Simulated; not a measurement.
Al$_{2}$O$_{3}$

Input file:

```
crystal:
  lattice:
    - [2.7707779594, 0.0, 0.0]
    - [0.0, 3.37807448, 0.0]
    - [0.0, 0.0, 7.0287072938]
  atoms:
    - { symbol: Al, position: [0.7431737629, 0.8589815844, 0.8232046865] }
    - { symbol: Al, position: [0.7431297378, 0.8144002441, 0.2928108776] }
    - { symbol: Al, position: [0.2431738738, 0.3589852027, 0.5544747863] }
    - { symbol: Al, position: [0.2431293815, 0.3144074238, 0.0848504163] }
    - { symbol: O, position: [0.2431348661, 0.7924506357, 0.4322075961] }
    - { symbol: O, position: [0.2430905455, 0.8114149397, 0.1068690667] }
    - { symbol: O, position: [0.7431743534, 0.1510764201, 0.6198955929] }
    - { symbol: O, position: [0.243169704, 0.6510957635, 0.7577627618] }
    - { symbol: O, position: [0.7431315997, 0.2924769076, 0.945446643] }
    - { symbol: O, position: [-0.2569078246, 0.3114108784, 0.2707775728] }
kpoints:
  mp_grid: { grid: [11, 9, 5] }
scf:
  occupations: { method: fermi_dirac, width: 0.02 }
hamiltonian:
  xc: pbe
  pseudopotentials: { kind: paw, frozen_core: stored }
output:
  forces: true
  stress: true
  populations: true
  efg: { quadrupole_moments_barn: { Al: 0.1466, O: -0.02558 } }
  write_density: true
  write_potential: true
  elf: true
  volumetric_format: npy
relax:
  f_tol: 0.02
  max_steps: 60
```

Run with:

```sh
dft run input.yaml --threads 4 --pin off --max-ram 8192MiB --backend cpu --events-out ev --progress --plain --runs-dir out
```

Below, planes, directions and counts refer to the conventional cell (a = 2.77 Å, b = 7.03 Å, c = 3.38 Å, α = 90.00°, β = 90.00°, γ = 90.00°).

The fields are those of the relaxed geometry.

Space group Pmn2₁; computed pressure about 127 GPa in this cell.

Method: DFT, PBE, plane-wave PAW, default files, scalar-relativistic, frozen cores.

Q: Predict the valence pseudo-density and electron localisation function between the atoms.

A: Al–O (1.69 Å): ρ is about 0.88 e/Å³ halfway; the ELF peaks at about 0.85 in the valence shell of O, 0.7 Å from its nucleus, and is about 0.80 at the midpoint.

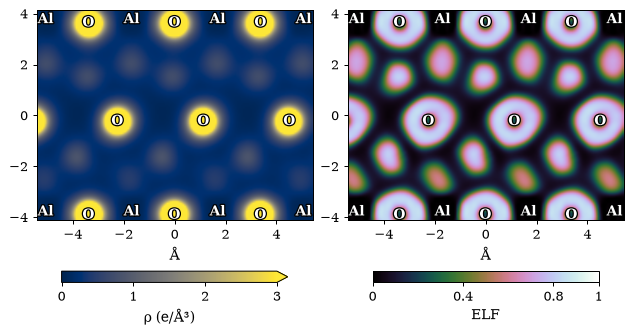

Computed valence pseudo-density and electron localisation function on the (110) plane of the conventional cell, in this order. Atoms just off the plane (Al, 0.6 Å away and O, 0.8 Å away) can leave unmarked features too.

The density is the valence pseudo-density of a PAW calculation; it isn't the true density close to the nuclei.

Time and hardware: the run behind this (10 atoms in its input) needed 50 s of wall time on 4 threads of Intel Xeon Platinum 8259CL (Skylake/Cascade Lake), with a peak memory of 0.85 GiB. The host was shared, so the time is rough. The program was a development build.
